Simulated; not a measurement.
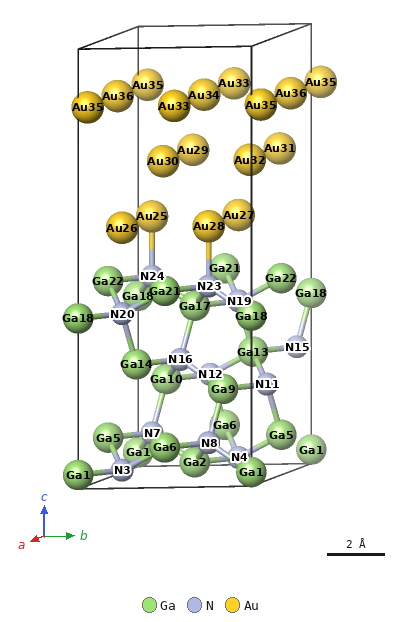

*The structure as given in the input (ball-and-stick view of the cell of the calculation, seen slightly off an axis; atoms are numbered from 1 in the order of the input).*

Run report: GaAuN, geometry relaxation (part 1 of 4)

The run: geometry relaxation of GaAuN (interface cell, 36 atoms in the cell). Method and program: DFT PBE, scalar-relativistic, plane waves, PAW, no spin polarisation.

The structure derives from an entry of the Crystallography Open Database. It belongs to a series of runs on one base structure; here: film shifted by (0, 0) in the plane. Figures and captions count atoms from 1; the log counts them from 0 in places.

### Input
```yaml
crystal:
  lattice:
    - [6.1520446495, 0.0, 0.0]
    - [-2.7846162999, 5.485760242, 0.0]
    - [0.0, 0.0, 15.6635102655]
  atoms:
    - { symbol: Ga, position: [0.0004341563, -0.0004341563, 0.0319213249] }
    - { symbol: Ga, position: [0.5004341563, 0.4995658437, 0.0319213249] }
    - { symbol: "N", position: [-0.1879341563, 0.1879341563, 0.0319213249] }
    - { symbol: "N", position: [0.3120658437, -0.3120658437, 0.0319213249] }
    - { symbol: Ga, position: [0.5004341563, -0.0004341563, 0.0912362798] }
    - { symbol: Ga, position: [0.0004341563, 0.4995658437, 0.0912362798] }
    - { symbol: "N", position: [0.3120658437, 0.1879341563, 0.0912362798] }
    - { symbol: "N", position: [-0.1879341563, -0.3120658437, 0.0912362798] }
    - { symbol: Ga, position: [-0.2495658437, -0.2504341563, 0.2098661895] }
    - { symbol: Ga, position: [0.2504341563, 0.2495658437, 0.2098661895] }
    - { symbol: "N", position: [-0.4379341563, -0.0620658437, 0.2098661895] }
    - { symbol: "N", position: [0.0620658437, -0.5620658437, 0.2098661895] }
    - { symbol: Ga, position: [0.2504341563, -0.2504341563, 0.2691811444] }
    - { symbol: Ga, position: [-0.2495658437, 0.2495658437, 0.2691811444] }
    - { symbol: "N", position: [0.0620658437, -0.0620658437, 0.2691811444] }
    - { symbol: "N", position: [-0.4379341563, -0.5620658437, 0.2691811444] }
    - { symbol: Ga, position: [-0.4995658437, -0.5004341563, 0.3878110542] }
    - { symbol: Ga, position: [0.0004341563, -0.0004341563, 0.3878110542] }
    - { symbol: "N", position: [-0.6879341563, -0.3120658437, 0.3878110542] }
    - { symbol: "N", position: [-0.1879341563, -0.8120658437, 0.3878110542] }
    - { symbol: Ga, position: [0.0004341563, -0.5004341563, 0.4471260091] }
    - { symbol: Ga, position: [-0.4995658437, -0.0004341563, 0.4471260091] }
    - { symbol: "N", position: [-0.1879341563, -0.3120658437, 0.4471260091] }
    - { symbol: "N", position: [-0.6879341563, -0.8120658437, 0.4471260091] }
    - { symbol: Au, position: [-0.6879341563, -0.8120658437, 0.5831108531] }
    - { symbol: Au, position: [-0.1879341563, -0.8120658437, 0.5831108531] }
    - { symbol: Au, position: [-0.6879341563, -1.3120658437, 0.5831108531] }
    - { symbol: Au, position: [-0.1879341563, -1.3120658437, 0.5831108531] }
    - { symbol: Au, position: [-0.8640771255, -0.6359228745, 0.724201431] }
    - { symbol: Au, position: [-0.3640771255, -0.6359228745, 0.724201431] }
    - { symbol: Au, position: [-0.8640771255, -1.1359228745, 0.724201431] }
    - { symbol: Au, position: [-0.3640771255, -1.1359228745, 0.724201431] }
    - { symbol: Au, position: [-1.0402200947, -0.4597799053, 0.865292009] }
    - { symbol: Au, position: [-0.5402200947, -0.4597799053, 0.865292009] }
    - { symbol: Au, position: [-1.0402200947, -0.9597799053, 0.865292009] }
    - { symbol: Au, position: [-0.5402200947, -0.9597799053, 0.865292009] }
basis:
  ecutwfc: 420
kpoints:
  mp_grid: { grid: [7, 7, 2] }
hamiltonian:
  xc: pbe
scf:
  occupations: { method: gaussian, width: 0.1 }
output:
  forces: true
  stress: true
  eigenvalues: true
  populations: true
  write_density: true
  write_potential: true
  elf: true
  volumetric_format: npy
relax:
  adjacent_minimum: "off"
  f_tol: 0.02
  max_steps: 70
  cell: { fix: [a, b, gamma, alpha, beta], stress_tol: 0.15 }
```

Machine: 4 threads of AMD EPYC (Zen 5), 32 GiB of memory available, shared host.

Run as:
```bash
dft run input.yaml --threads 4 --pin off --max-ram 10240MiB --backend cpu --events-out ev --progress --plain --runs-dir out
```

### What the program printed
```
Engine: dft, x86_64-unknown-linux-gnu
Pseudopotentials: kind: paw
Pseudopotential: Ga, paw, valence charge 13, recommended cutoff 420 eV (normal), Ga.paw
Pseudopotential: N, paw, valence charge 5, recommended cutoff 420 eV (normal), N.paw
Pseudopotential: Au, paw, valence charge 19, recommended cutoff 420 eV (normal), Au.paw
Functional definition: PBE
  parameter kappa = 0.804
  parameter beta = 0.06672455060314922
  exchange = pbe_x(kappa = kappa, mu = beta*pi^2/3)
  correlation = pbe_c(beta = beta)
Crystal: 36 atoms, lattice volume = 528.622 Å³
Basis set: ecut = 420 eV, 10363 PW (Γ), exchange–correlation on 90×90×216 points (8 copies of the dense FFT grid, shifted against one another)
Bands: 267, of which v1, the nominal top of the filled ones, is band 222 counted from 1 (221 counted from 0)
Symmetry: 4 space group operations
Space group: Pm (ITA 6), of the structure as read, at distance tolerance 8.1e-5 Å
k-points: 32 of 98 (time reversal used)
Non-local potential: Ga, projectors of the file, l = 0: 2, l = 1: 2, l = 2: 3, l = 3: 1
Non-local potential: N, projectors of the file, l = 0: 2, l = 1: 2, l = 2: 1
Non-local potential: Au, projectors of the file, l = 0: 3, l = 1: 2, l = 2: 2, l = 3: 1
PAW form: soft (Blöchl's): semilocal exchange-correlation on the pseudo side does not see the compensation charge
PAW one-centre angular grid: Ga, 590 points (default); XC on 64 Gauss nodes
PAW one-centre angular grid: N, 110 points (default); XC on 64 Gauss nodes
PAW one-centre angular grid: Au, 590 points (default); XC on 64 Gauss nodes
Initial density: superposition of atomic densities (neutral atoms: chi_scale 0, normalization atom), corrected by the library's trained network
Initial wavefunctions: pseudopotential atomic-orbital guess
Functional: x = pbe(κ = 0.804, μ = 0.2195149727645171), c = pbe(β = 0.06672455060314922)
SCF iter   1: F=—  HF=-207799.095508 eV  |F-HF|=—  |Δ(HF+E_count)|=         —  Δρ=4.08e-3  dr2=2.00e-1  ethr=1.77e-3  ⟨swp⟩=5.0  Hψ=26770  notcnv=0  defer=806
preconditioner: auto → Kerker (q_TF=auto, 2.650 Å⁻¹)  [metal: Δε(μ)=0.012 eV  Ē_g=13.258 eV  σ=0.100 eV  W_gap=0.07  n_scr=170 (ndim 8)  ℏωp=30.1 eV  f_vac=0.007  D(μ)=4.50/eV (n_scr^D=20)]
SCF iter   2: F=—  HF=-207799.090737 eV  |F-HF|=—  |Δ(HF+E_count)|=   4.77e-3  Δρ=2.24e-3  dr2=9.10e-2  ethr=4.51e-5  ⟨swp⟩=1.2  Hψ=9869  notcnv=0  defer=860
SCF iter   3: F=—  HF=-207799.080816 eV  |F-HF|=—  |Δ(HF+E_count)|=   9.92e-3  Δρ=6.32e-4  dr2=1.64e-2  ethr=2.05e-5  ⟨swp⟩=2.2  Hψ=10453  notcnv=0  defer=860
SCF iter   4: F=—  HF=-207799.079564 eV  |F-HF|=—  |Δ(HF+E_count)|=   1.25e-3  Δρ=4.33e-4  dr2=7.09e-3  ethr=3.69e-6  ⟨swp⟩=2.0  Hψ=11938  notcnv=0  defer=860
SCF iter   5: F=—  HF=-207799.078581 eV  |F-HF|=—  |Δ(HF+E_count)|=   9.83e-4  Δρ=1.99e-4  dr2=4.05e-3  ethr=1.60e-6  ⟨swp⟩=2.0  Hψ=10486  notcnv=0  defer=860
SCF iter   6: F=—  HF=-207799.078305 eV  |F-HF|=—  |Δ(HF+E_count)|=   2.76e-4  Δρ=1.08e-4  dr2=1.61e-3  ethr=9.12e-7  ⟨swp⟩=1.9  Hψ=7398  notcnv=0  defer=860
SCF iter   7: F=—  HF=-207799.078176 eV  |F-HF|=—  |Δ(HF+E_count)|=   1.30e-4  Δρ=7.60e-5  dr2=4.18e-4  ethr=3.63e-7  ⟨swp⟩=2.0  Hψ=7576  notcnv=0  defer=860
SCF iter   8: F=—  HF=-207799.078116 eV  |F-HF|=—  |Δ(HF+E_count)|=   6.00e-5  Δρ=6.28e-5  dr2=7.21e-5  ethr=9.42e-8  ⟨swp⟩=2.0  Hψ=12773  notcnv=0  defer=860
SCF iter   9: F=—  HF=-207799.078081 eV  |F-HF|=—  |Δ(HF+E_count)|=   3.44e-5  Δρ=3.27e-5  dr2=2.29e-5  ethr=1.62e-8  ⟨swp⟩=2.0  Hψ=12218  notcnv=0  defer=864
SCF iter  10: F=—  HF=-207799.078078 eV  |F-HF|=—  |Δ(HF+E_count)|=   3.16e-6  Δρ=1.31e-5  dr2=6.43e-6  ethr=5.15e-9  ⟨swp⟩=2.0  Hψ=12833  notcnv=0  defer=864
SCF iter  11: F=—  HF=-207799.078078 eV  |F-HF|=—  |Δ(HF+E_count)|=   3.94e-7  Δρ=5.04e-6  dr2=1.28e-6  ethr=1.45e-9  ⟨swp⟩=2.0  Hψ=9379  notcnv=0  defer=864
SCF iter  12: F=—  HF=-207799.078078 eV  |F-HF|=—  |Δ(HF+E_count)|=   9.77e-8  Δρ=2.40e-6  dr2=3.27e-7  ethr=2.87e-10  ⟨swp⟩=2.1  Hψ=9544  notcnv=0  defer=864
SCF iter  13: F=—  HF=-207799.078078 eV  |F-HF|=—  |Δ(HF+E_count)|=   1.39e-8  Δρ=1.97e-6  dr2=1.07e-7  ethr=2.25e-11  ⟨swp⟩=14.2  Hψ=63038  notcnv=0
SCF iter  14: F=-207799.078077 eV  HF=-207799.078078 eV  |F-HF|=5.58e-8  |Δ(HF+E_count)|=   1.66e-8  Δρ=1.17e-6  dr2=5.47e-8  ethr=2.25e-11  ⟨swp⟩=7.7  Hψ=45727  notcnv=0
SCF 1 converged in 14 iterations: F = -207799.078077 eV  dr2 = 5.47e-8
  greatest PAW one-centre occupation: 1.000 electrons in one spin orbital (limit 2), on the Au atom at site 27 (counted from 0), in its partial waves of l = 0
relax step   1: F+E_penalty+E_count = -207799.07807747 eV  Δ(F+E_penalty+E_count) = +0.000e0 eV  max|allowed force component| = 1.331e0 eV/Å  Δτ_max = 0.0000 Å  P = -2.263 GPa  Ω = 528.622 Å³  fix = [a, b, alpha, beta, gamma]  reactions: a -3.748, b -3.748 GPa; alpha -0.071, beta +0.071, gamma +2.048 GPa/rad  (14 SCF iters, dr2 threshold 1.00e-7 eV, accepted)
Crystal: 36 atoms, lattice volume = 527.875 Å³
Basis set: ecut = 420 eV, 10327 PW (Γ), exchange–correlation on 90×90×216 points (8 copies of the dense FFT grid, shifted against one another)
Initial density: handed on by an earlier stage of this run
Initial wavefunctions: those handed on with the density
iter 1 solved again at ethr=3.57e-4 eV; its pass at ethr=3.10e-3 eV (dr2=1.59e0 eV) is discarded
SCF iter   1: F=—  HF=-207799.779867 eV  |F-HF|=—  |Δ(HF+E_count)|=         —  Δρ=1.40e-2  dr2=1.60e0  ethr=3.57e-4  ⟨swp⟩=2.2  Hψ=32019  notcnv=0
preconditioner: auto → Kerker (q_TF=auto, 2.651 Å⁻¹)  [metal: Δε(μ)=0.049 eV  Ē_g=13.267 eV  σ=0.100 eV  W_gap=0.26  n_scr=170 (ndim 8)  ℏωp=30.1 eV  f_vac=0.006  D(μ)=4.27/eV (n_scr^D=12)]
SCF iter   2: F=—  HF=-207799.616533 eV  |F-HF|=—  |Δ(HF+E_count)|=   1.63e-1  Δρ=7.78e-3  dr2=7.78e-1  ethr=3.57e-4  ⟨swp⟩=1.6  Hψ=8587  notcnv=0
SCF iter   3: F=—  HF=-207799.534651 eV  |F-HF|=—  |Δ(HF+E_count)|=   8.19e-2  Δρ=1.46e-3  dr2=9.76e-2  ethr=1.75e-4  ⟨swp⟩=2.2  Hψ=12492  notcnv=0
SCF iter   4: F=—  HF=-207799.534484 eV  |F-HF|=—  |Δ(HF+E_count)|=   1.66e-4  Δρ=1.15e-3  dr2=3.74e-2  ethr=2.20e-5  ⟨swp⟩=2.0  Hψ=10560  notcnv=0
SCF iter   5: F=—  HF=-207799.527321 eV  |F-HF|=—  |Δ(HF+E_count)|=   7.16e-3  Δρ=4.77e-4  dr2=1.46e-2  ethr=8.43e-6  ⟨swp⟩=2.0  Hψ=10855  notcnv=0
SCF iter   6: F=—  HF=-207799.526687 eV  |F-HF|=—  |Δ(HF+E_count)|=   6.34e-4  Δρ=2.27e-4  dr2=1.60e-3  ethr=3.29e-6  ⟨swp⟩=1.0  Hψ=8513  notcnv=0
SCF iter   7: F=—  HF=-207799.526474 eV  |F-HF|=—  |Δ(HF+E_count)|=   2.13e-4  Δρ=9.80e-5  dr2=5.01e-4  ethr=3.60e-7  ⟨swp⟩=1.0  Hψ=8505  notcnv=0
SCF iter   8: F=—  HF=-207799.526432 eV  |F-HF|=—  |Δ(HF+E_count)|=   4.21e-5  Δρ=8.44e-5  dr2=1.21e-4  ethr=1.13e-7  ⟨swp⟩=2.0  Hψ=12242  notcnv=0
SCF iter   9: F=—  HF=-207799.526399 eV  |F-HF|=—  |Δ(HF+E_count)|=   3.32e-5  Δρ=4.61e-5  dr2=4.48e-5  ethr=2.73e-8  ⟨swp⟩=2.0  Hψ=13378  notcnv=0
SCF iter  10: F=—  HF=-207799.526389 eV  |F-HF|=—  |Δ(HF+E_count)|=   9.29e-6  Δρ=1.67e-5  dr2=7.99e-6  ethr=1.01e-8  ⟨swp⟩=2.0  Hψ=13271  notcnv=0
SCF iter  11: F=-207799.526387 eV  HF=-207799.526389 eV  |F-HF|=1.84e-6  |Δ(HF+E_count)|=   8.04e-7  Δρ=7.28e-6  dr2=2.23e-6  ethr=8.11e-10  ⟨swp⟩=12.3  Hψ=72661  notcnv=0
SCF 2 converged in 11 iterations: F = -207799.526387 eV  dr2 = 2.23e-6
[... from here on the iterations of each SCF are left out, up to the last one ...]
relax step   2: F+E_penalty+E_count = -207799.52638682 eV  Δ(F+E_penalty+E_count) = -4.483e-1 eV  max|allowed force component| = 5.802e-1 eV/Å  Δτ_max = 0.1509 Å  P = -2.465 GPa  Ω = 527.875 Å³  energy of the carried Pulay correction = +1.324e-3 eV  fix = [a, b, alpha, beta, gamma]  reactions: a -3.730, b -3.730 GPa; alpha -0.278, beta +0.278, gamma +2.404 GPa/rad  (11 SCF iters, dr2 threshold 3.60e-6 eV, accepted)
[... from here on the SCF iterations and repeated set-up lines of each step are left out, up to the last step ...]
SCF 3 converged in 11 iterations: F = -207799.697472 eV  dr2 = 2.76e-6
relax step   3: F+E_penalty+E_count = -207799.69747228 eV  Δ(F+E_penalty+E_count) = -1.711e-1 eV  max|allowed force component| = 2.318e-1 eV/Å  Δτ_max = 0.0828 Å  P = -1.660 GPa  Ω = 526.673 Å³  energy of the carried Pulay correction = +3.457e-3 eV  fix = [a, b, alpha, beta, gamma]  reactions: a -2.785, b -2.785 GPa; alpha -0.394, beta +0.394, gamma +2.042 GPa/rad  (11 SCF iters, dr2 threshold 3.60e-6 eV, accepted)
SCF 4 converged in 12 iterations: F = -207799.718238 eV  dr2 = 1.42e-6
relax step   4: F+E_penalty+E_count = -207799.71823758 eV  Δ(F+E_penalty+E_count) = -2.077e-2 eV  max|allowed force component| = 2.648e-1 eV/Å  Δτ_max = 0.0700 Å  P = -1.692 GPa  Ω = 529.882 Å³  energy of the carried Pulay correction = -2.227e-3 eV  fix = [a, b, alpha, beta, gamma]  reactions: a -2.192, b -2.192 GPa; alpha -0.430, beta +0.430, gamma +1.766 GPa/rad  (12 SCF iters, dr2 threshold 3.36e-6 eV, accepted)
SCF 5 converged in 10 iterations: F = -207799.741334 eV  dr2 = 2.11e-6
relax step   5: F+E_penalty+E_count = -207799.74133417 eV  Δ(F+E_penalty+E_count) = -2.310e-2 eV  max|allowed force component| = 4.131e-2 eV/Å  Δτ_max = 0.0250 Å  P = -1.401 GPa  Ω = 528.594 Å³  energy of the carried Pulay correction = +4.944e-5 eV  fix = [a, b, alpha, beta, gamma]  reactions: a -2.159, b -2.159 GPa; alpha -0.378, beta +0.378, gamma +1.762 GPa/rad  (10 SCF iters, dr2 threshold 3.60e-6 eV, accepted)
SCF 6 converged in 11 iterations: F = -207799.744440 eV  dr2 = 9.71e-8
relax step   6: F+E_penalty+E_count = -207799.74444003 eV  Δ(F+E_penalty+E_count) = -3.106e-3 eV  max|allowed force component| = 2.965e-2 eV/Å  Δτ_max = 0.0425 Å  P = -1.518 GPa  Ω = 528.921 Å³  energy of the carried Pulay correction = -5.294e-4 eV  fix = [a, b, alpha, beta, gamma]  reactions: a -2.243, b -2.243 GPa; alpha -0.262, beta +0.262, gamma +1.732 GPa/rad  (11 SCF iters, dr2 threshold 1.07e-7 eV, accepted)
SCF 7 converged in 14 iterations: F = -207799.752848 eV  dr2 = 2.65e-8
relax step   7: F+E_penalty+E_count = -207799.75284774 eV  Δ(F+E_penalty+E_count) = -8.408e-3 eV  max|allowed force component| = 4.932e-2 eV/Å  Δτ_max = 0.0840 Å  P = -1.550 GPa  Ω = 528.731 Å³  energy of the carried Pulay correction = -1.935e-4 eV  fix = [a, b, alpha, beta, gamma]  reactions: a -2.257, b -2.257 GPa; alpha -0.038, beta +0.038, gamma +1.634 GPa/rad  (14 SCF iters, dr2 threshold 5.49e-8 eV, accepted)
SCF 8 converged in 14 iterations: F = -207799.774401 eV  dr2 = 7.06e-8
relax step   8: F+E_penalty+E_count = -207799.77440068 eV  Δ(F+E_penalty+E_count) = -2.155e-2 eV  max|allowed force component| = 9.273e-2 eV/Å  Δτ_max = 0.1182 Å  P = -1.576 GPa  Ω = 528.281 Å³  energy of the carried Pulay correction = +6.049e-4 eV  fix = [a, b, alpha, beta, gamma]  reactions: a -2.233, b -2.233 GPa; alpha +0.262, beta -0.262, gamma +1.490 GPa/rad  (14 SCF iters, dr2 threshold 1.52e-7 eV, accepted)
SCF 9 converged in 14 iterations: F = -207799.848167 eV  dr2 = 3.36e-7
relax step   9: F+E_penalty+E_count = -207799.84816660 eV  Δ(F+E_penalty+E_count) = -7.377e-2 eV  max|allowed force component| = 2.104e-1 eV/Å  Δτ_max = 0.1956 Å  P = -1.634 GPa  Ω = 527.074 Å³  energy of the carried Pulay correction = +2.745e-3 eV  fix = [a, b, alpha, beta, gamma]  reactions: a -2.187, b -2.187 GPa; alpha +0.697, beta -0.697, gamma +1.305 GPa/rad  (14 SCF iters, dr2 threshold 5.37e-7 eV, accepted)
SCF 10 converged in 12 iterations: F = -207800.001349 eV  dr2 = 2.65e-6
relax step  10: F+E_penalty+E_count = -207800.00134898 eV  Δ(F+E_penalty+E_count) = -1.532e-1 eV  max|allowed force component| = 2.512e-1 eV/Å  Δτ_max = 0.1941 Å  P = -1.538 GPa  Ω = 524.237 Å³  energy of the carried Pulay correction = +7.796e-3 eV  fix = [a, b, alpha, beta, gamma]  reactions: a -2.112, b -2.112 GPa; alpha +1.035, beta -1.035, gamma +1.202 GPa/rad  (12 SCF iters, dr2 threshold 2.77e-6 eV, accepted)
SCF 11 converged in 12 iterations: F = -207800.185811 eV  dr2 = 2.76e-6
relax step  11: F+E_penalty+E_count = -207800.18581064 eV  Δ(F+E_penalty+E_count) = -1.845e-1 eV  max|allowed force component| = 2.673e-1 eV/Å  Δτ_max = 0.1924 Å  P = -1.448 GPa  Ω = 521.467 Å³  energy of the carried Pulay correction = +1.275e-2 eV  fix = [a, b, alpha, beta, gamma]  reactions: a -2.104, b -2.104 GPa; alpha +1.288, beta -1.288, gamma +1.172 GPa/rad  (12 SCF iters, dr2 threshold 3.60e-6 eV, accepted)
SCF 12 converged in 13 iterations: F = -207800.348870 eV  dr2 = 1.90e-6
relax step  12: F+E_penalty+E_count = -207800.34886965 eV  Δ(F+E_penalty+E_count) = -1.631e-1 eV  max|allowed force component| = 3.833e-1 eV/Å  Δτ_max = 0.1966 Å  P = -1.127 GPa  Ω = 517.441 Å³  energy of the carried Pulay correction = +2.001e-2 eV  fix = [a, b, alpha, beta, gamma]  reactions: a -2.143, b -2.143 GPa; alpha +1.457, beta -1.457, gamma +1.228 GPa/rad  (13 SCF iters, dr2 threshold 3.60e-6 eV, accepted)
SCF 13 converged in 12 iterations: F = -207800.437078 eV  dr2 = 1.67e-6
relax step  13: F+E_penalty+E_count = -207800.43707792 eV  Δ(F+E_penalty+E_count) = -8.821e-2 eV  max|allowed force component| = 1.955e-1 eV/Å  Δτ_max = 0.1946 Å  P = -1.770 GPa  Ω = 520.028 Å³  energy of the carried Pulay correction = +1.534e-2 eV  fix = [a, b, alpha, beta, gamma]  reactions: a -2.388, b -2.388 GPa; alpha +1.503, beta -1.503, gamma +1.245 GPa/rad  (12 SCF iters, dr2 threshold 3.60e-6 eV, accepted)
SCF 14 converged in 12 iterations: F = -207800.519055 eV  dr2 = 6.89e-7
relax step  14: F+E_penalty+E_count = -207800.51905543 eV  Δ(F+E_penalty+E_count) = -8.198e-2 eV  max|allowed force component| = 7.535e-2 eV/Å  Δτ_max = 0.2000 Å  P = -1.852 GPa  Ω = 520.716 Å³  energy of the carried Pulay correction = +1.410e-2 eV  fix = [a, b, alpha, beta, gamma]  reactions: a -2.719, b -2.719 GPa; alpha +1.003, beta -1.003, gamma +1.640 GPa/rad  (12 SCF iters, dr2 threshold 2.39e-6 eV, accepted)
SCF 15 converged in 12 iterations: F = -207800.586317 eV  dr2 = 3.42e-7
relax step  15: F+E_penalty+E_count = -207800.58631743 eV  Δ(F+E_penalty+E_count) = -6.726e-2 eV  max|allowed force component| = 6.672e-2 eV/Å  Δτ_max = 0.2000 Å  P = -1.781 GPa  Ω = 520.851 Å³  energy of the carried Pulay correction = +1.386e-2 eV  fix = [a, b, alpha, beta, gamma]  reactions: a -2.735, b -2.735 GPa; alpha +0.427, beta -0.427, gamma +1.694 GPa/rad  (12 SCF iters, dr2 threshold 3.55e-7 eV, accepted)
SCF 16 converged in 12 iterations: F = -207800.642799 eV  dr2 = 1.32e-7
relax step  16: F+E_penalty+E_count = -207800.64279854 eV  Δ(F+E_penalty+E_count) = -5.648e-2 eV  max|allowed force component| = 2.979e-1 eV/Å  Δτ_max = 0.1900 Å  P = -2.042 GPa  Ω = 521.529 Å³  energy of the carried Pulay correction = +1.264e-2 eV  fix = [a, b, alpha, beta, gamma]  reactions: a -2.858, b -2.858 GPa; alpha -0.022, beta +0.022, gamma +2.026 GPa/rad  (12 SCF iters, dr2 threshold 2.78e-7 eV, accepted)
SCF 17 converged in 12 iterations: F = -207800.771824 eV  dr2 = 1.17e-6
relax step  17: F+E_penalty+E_count = -207800.77182350 eV  Δ(F+E_penalty+E_count) = -1.290e-1 eV  max|allowed force component| = 1.360e-1 eV/Å  Δτ_max = 0.1945 Å  P = -1.617 GPa  Ω = 519.051 Å³  energy of the carried Pulay correction = +1.710e-2 eV  fix = [a, b, alpha, beta, gamma]  reactions: a -2.428, b -2.428 GPa; alpha -0.113, beta +0.113, gamma +1.937 GPa/rad  (12 SCF iters, dr2 threshold 3.60e-6 eV, accepted)
SCF 18 converged in 13 iterations: F = -207800.828160 eV  dr2 = 2.68e-7
relax step  18: F+E_penalty+E_count = -207800.82816027 eV  Δ(F+E_penalty+E_count) = -5.634e-2 eV  max|allowed force component| = 1.631e-1 eV/Å  Δτ_max = 0.1952 Å  P = -1.034 GPa  Ω = 516.624 Å³  energy of the carried Pulay correction = +2.149e-2 eV  fix = [a, b, alpha, beta, gamma]  reactions: a -1.961, b -1.961 GPa; alpha +0.002, beta -0.002, gamma +1.954 GPa/rad  (13 SCF iters, dr2 threshold 1.16e-6 eV, accepted)
SCF 19 converged in 13 iterations: F = -207800.738865 eV  dr2 = 7.38e-7
relax step  19: F+E_penalty+E_count = -207800.73886468 eV  Δ(F+E_penalty+E_count) = +8.930e-2 eV  max|allowed force component| = 3.304e-1 eV/Å  Δτ_max = 0.1971 Å  P = -1.237 GPa  Ω = 517.625 Å³  energy of the carried Pulay correction = +1.967e-2 eV  fix = [a, b, alpha, beta, gamma]  (13 SCF iters, dr2 threshold 1.69e-6 eV, rejected (line search))
SCF 20 converged in 17 iterations: F = -207800.857527 eV  dr2 = 2.75e-9
relax step  20: F+E_penalty+E_count = -207800.85752699 eV  Δ(F+E_penalty+E_count) = -2.937e-2 eV  max|allowed force component| = 2.918e-2 eV/Å  Δτ_max = 0.0820 Å  P = -1.632 GPa  Ω = 518.909 Å³  energy of the carried Pulay correction = +1.736e-2 eV  fix = [a, b, alpha, beta, gamma]  reactions: a -2.436, b -2.436 GPa; alpha +0.001, beta -0.001, gamma +2.267 GPa/rad  (17 SCF iters, accepted)
SCF 21 converged in 11 iterations: F = -207800.858453 eV  dr2 = 4.67e-8
```

The PBE cell relaxation behind this (36 atoms in its input) took 31 min on 4 threads of AMD EPYC 9R45 (Zen 5). The machine was shared with other jobs. The program was a development build.
